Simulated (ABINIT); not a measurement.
# Bands of TlCl along high-symmetry lines

TlCl (space group Cmcm, No. 63), with a = 4.271 Å, b = 12.222 Å and c = 4.717 Å. The bands below were taken from an LDA calculation by ABINIT (a plane-wave cutoff of 925 eV). Dots are the computed points. Zero is the top of the valence band.

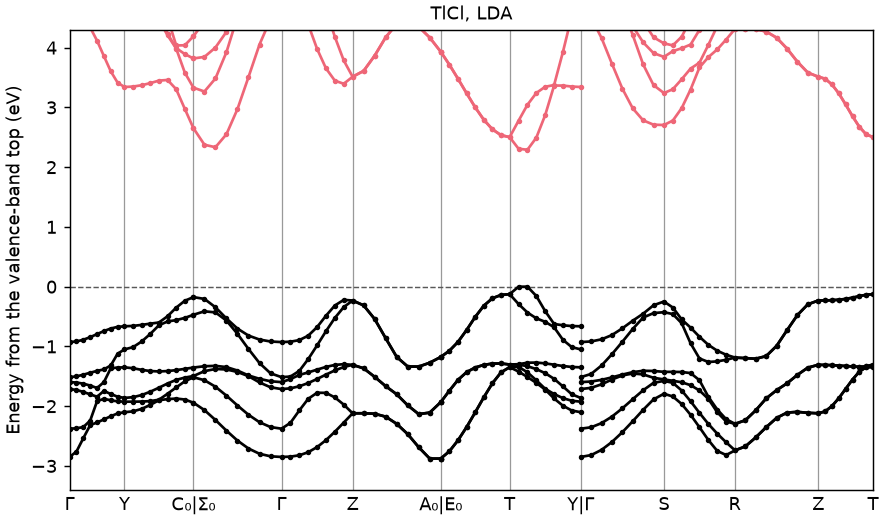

**Where on the path is the highest filled state?** Between T and Y (about 25 % of the way from T).

**Where is the bottom of the conduction band?** Between T and Y (about 25 % of the way from T).

**Is the gap on this path direct, and how large is it?** Direct, 2.29 eV.

Gaps from LDA tend to fall short of measured ones, often by a third or more. No spin–orbit coupling is included, which for Tl changes the bands noticeably. TlCl normally takes another structure (Pm3̄m).

Measured cost of this study's runs, whether or not they are used above (ABINIT, LDA, TlCl, 4 atoms, cutoff 34 Ha), all on 4 MPI ranks of Arm Neoverse V2, shared host:

| run | k-mesh | wall time |
| --- | --- | --- |
| SCF | 6×6×4 | 2.4 min |
| bands | – | 2.1 min |

Each time is that of one step. Some steps read the files of earlier runs, which need not all be listed here.
